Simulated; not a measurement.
**Single-point calculation of CH$_{4}$Mg**

The run: single-point calculation of CH$_{4}$Mg. Method and program: RKS SPW92 (LDA)/def2-TZVPP.

The geometry comes from this level: PBE0-D4/def2-TZVP.

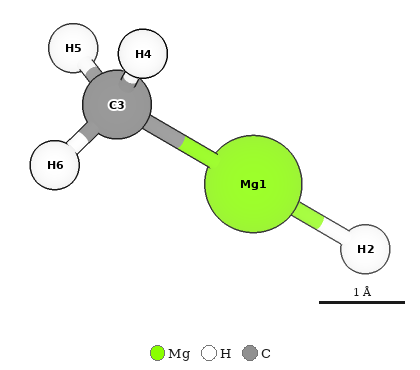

The structure (ball-and-stick view, seen at a tilt; atoms are numbered from 1 in the order of the input). Sticks mark near contacts.

Summary

| quantity | value |
| --- | --- |
| outcome | converged |
| total energy | −6509.4419 eV |
| SCF solution under orbital rotations | stable |
| hardware | 4 threads of Arm Neoverse V1, 23 GiB of memory available, shared host |
| peak memory | 0.42 GiB |

The input
```yaml
crystal:
  periodic: [false, false, false]
  atoms:
    - {symbol: Mg, position_ang: [-0.820431, 0.597000, 0.911427]}
    - {symbol: H, position_ang: [-1.684672, 2.056941, 0.701448]}
    - {symbol: C, position_ang: [0.232233, -1.181782, 1.169068]}
    - {symbol: H, position_ang: [0.150148, -1.559324, 2.193722]}
    - {symbol: H, position_ang: [-0.134477, -1.973153, 0.506937]}
    - {symbol: H, position_ang: [1.299849, -1.058758, 0.958764]}
basis:
  gaussian: {orbitals: def2-TZVPP}
hamiltonian: {xc: lda}
```

Run as:
```bash
dft run in.yaml --threads 4 --pin off --events-out ev --progress --plain --max-ram 9574MiB
```

What the program printed
```
Functional definition: SPW92
  name "SPW92"
  cite "Dirac, Proc. Camb. Phil. Soc. 26, 376 (1930) doi:10.1017/S0305004100016108"
  cite "Slater, Phys. Rev. 81, 385 (1951) doi:10.1103/PhysRev.81.385"
  cite "Perdew & Wang, Phys. Rev. B 45, 13244 (1992) doi:10.1103/PhysRevB.45.13244"
  exchange = slater_x
  correlation = pw_c
704 factors; their error is unknown
mean field evaluation 1: about -6497.1544 eV, gradient 7.1e1 eV
mean field evaluation 2: about -6467.2177 eV, gradient 1.0e2 eV
mean field evaluation 4: about -6509.1430 eV, gradient 7.8e0 eV
mean field evaluation 8: about -6509.4418 eV, gradient 2.7e-1 eV
mean field -6509.44188937 eV, -239.2175771761 hartree, gradient 6.8e-5 eV, S^2 0.000000; 0 other end points of the search recorded, 0 dependent functions left out
reference -6509.44193700 eV, -239.2175789266 hartree; 11, 11 occupied and 108, 108 virtual orbitals, 704 factors
Total energy: -6509.44193700 eV, -239.2175789266 hartree
```

The run behind this (6 atoms in its input) took 0.3 s of wall time on 4 threads of Arm Neoverse V1. The machine was shared, so the time is rough. The program was a development build.
